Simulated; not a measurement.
# ZnSiP2 (I-42d): projected density of states in Python

Wanted for ZnSiP2 (I-42d): a projected density of states.

Computed with an electronic-structure code, driven from Python. Level of theory: DFT PBE, plane waves, PAW.

### Step 1. The structure

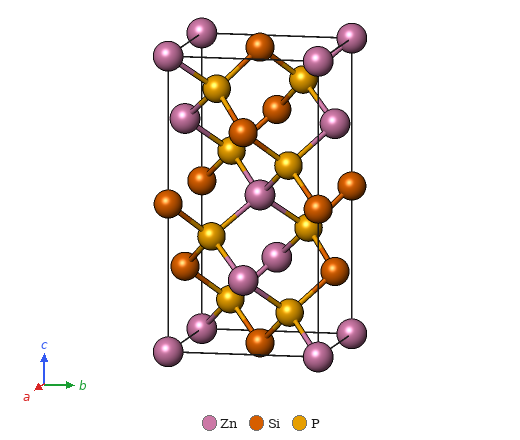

The starting structure, viewed slightly off an axis; zinc pink, silicon orange, phosphorus amber. The cell is the conventional one. Atoms on cell faces are repeated.

The script holds or builds the structure itself.

### Step 2. The script

File znsip2.py:

```python
# -*- coding: utf-8 -*-
"""Which atoms and shells make the states of ZnSiP2."""

import dft
import numpy as np

params = {
    "functional": "pbe",
    "kmesh": (5, 5, 5),
    "smearing": "fixed",
    "extra_bands": 22,
}

cell = (
    dft.Lattice.from_parameters(6.464516, 6.464516, 6.464516, alpha=130.88481, beta=130.88481, gamma=71.99616)
    .atom("Zn", [0.0, 0.0, 0.0])
    .atom("Zn", [0.75, 0.25, 0.5])
    .atom("Si", [0.5, 0.5, 0.0])
    .atom("Si", [0.25, 0.75, 0.5])
    .atom("P", [0.375, 0.3923, 0.5173])
    .atom("P", [0.875, 0.8577, 0.4827])
    .atom("P", [0.6077, 0.125, 0.9827])
    .atom("P", [0.1423, 0.625, 0.0173])
)

calculation = (
    cell.calculation()
    .functional(params["functional"])
    .basis(16 * dft.Ha)
    .kpoints(*params["kmesh"])
    .occupations(params["smearing"])
    .scf(extra_bands=params["extra_bands"])
    .density_of_states(projected=True, method="smearing", broadening_width=0.15, energy_step=0.1)
)
planned = calculation.session().plan(threads=1)
facts = planned.describe()
print("plan:", facts["n_bands"], "bands,", len(facts["kpoints_frac"]), "k-points, plane waves", facts["n_pw_range"], "grid", facts["fft_dense"])
res = planned.execute()
summary = res.report

dos = res.density_of_states()
energy = np.asarray(dos.energies_ev) - dos.fermi_ev
curves = {}
for site in res.projected_density_of_states().sites:
    for shell in site.shells:
        weight = sum(np.sum(curve.g_bin_mean_per_ev, axis=0) for curve in shell.curves)
        name = f"{site.species} {shell.label}"
        curves[name] = curves.get(name, 0) + weight

step = energy[1] - energy[0]
windows = [(-10, -5), (-5, 0), (0, 4)]
print("states by shell in windows of E - E_F (eV):", windows)
for name, g in curves.items():
    print(f"{name:8s}", " ".join(f"{step * g[(energy >= a) & (energy < b)].sum():8.3f}" for a, b in windows))
filled = (energy < 0) & (energy > -10)
for name, g in curves.items():
    if g[filled].sum() * step > 0.5:
        print(f"centre of {name}: {np.average(energy[filled], weights=g[filled]):.2f} eV")
```

### Step 3. The run

Launch:

```bash
python znsip2.py
```

Standard output:

```text
plan: 48 bands, 18 k-points, plane waves [3073, 3138] grid [45, 45, 45]
states by shell in windows of E - E_F (eV): [(-10, -5), (-5, 0), (0, 4)]
Zn 4S       0.498    0.698    0.656
Zn 3D      18.932    0.763    0.042
Si 3S       1.049    0.175    0.897
Si 3P       0.821    2.881    2.775
P 3S        0.702    0.819    0.926
P 3P        3.006   12.997    2.644
centre of Zn 4S: -4.66 eV
centre of Zn 3D: -6.47 eV
centre of Si 3S: -6.49 eV
centre of Si 3P: -3.91 eV
centre of P 3S: -4.58 eV
centre of P 3P: -3.14 eV
```

It took 16 s on 1 thread of Arm Neoverse V1, shared host; peak memory 0.47 GiB.

Lines on the test bed's own set-up are left out of the output.

A comment line of the script is reworded here; the code is as run.

### Step 4. Size and end state of the run

The report of the run holds:

| item | value |
| --- | --- |
| SCF cycles in all | 6 |
| k-points solved | 18 |
| plane waves | 3073 |
| bands | 48 |
| valence electrons | 52 |
| free energy (eV) | -10935.04746 |
| Fermi level (eV) | 6.880 |
| lowest empty less highest filled level on the mesh, by band count (eV) | 1.314 |

### Step 5. Density of states

From dos.tsv among the run's results, states per cell in windows of 2 eV from the Fermi level (on a coarse mesh the curve is spiky, and it ends where the bands solved end):

| from | to | states |
| --- | --- | --- |
| -10 | -8 | 0.31 |
| -8 | -6 | 22.49 |
| -6 | -4 | 5.73 |
| -4 | -2 | 8.55 |
| -2 | 0 | 6.94 |
| 0 | 2 | 0.89 |
| 2 | 4 | 9.66 |
| 4 | 6 | 10.13 |
| 6 | 8 | 8.79 |

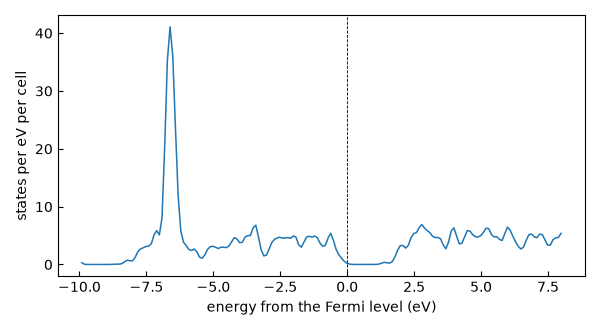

Density of states.

### Step 6. Results

| quantity | value |
| --- | --- |
| free energy | -10935.0475 eV (-1366.8809 eV/atom) |
| gap on the mesh | 1.31 eV |

In words: On the mesh the gap is 1.31 eV; the true edges may lie between its points. Semilocal functionals usually give gaps below the measured ones. Caveats:
- Along an axis with an odd division the mesh misses the point at one half; a gap read on a finite mesh is an upper bound on this functional's gap.
- With fixed filling the reported Fermi level is the top filled level among the k-points of the SCF.
- The crystal has a gap of about 1.31 eV on the mesh; any density of states at or just above the Fermi level is the tail of the broadening.
- The structure comes from a database of computed cells and needn't be a stable or known phase.
- Curves are summed over the cell's atoms. Only shells that the potentials hold have channels, so projections don't add up to the total, least of all where a shell is missing (p of most metals); heights and places of peaks move with the mesh.
- The density of states is complete only as far up as bands were computed.
- A band centre counts only the states inside the window taken.
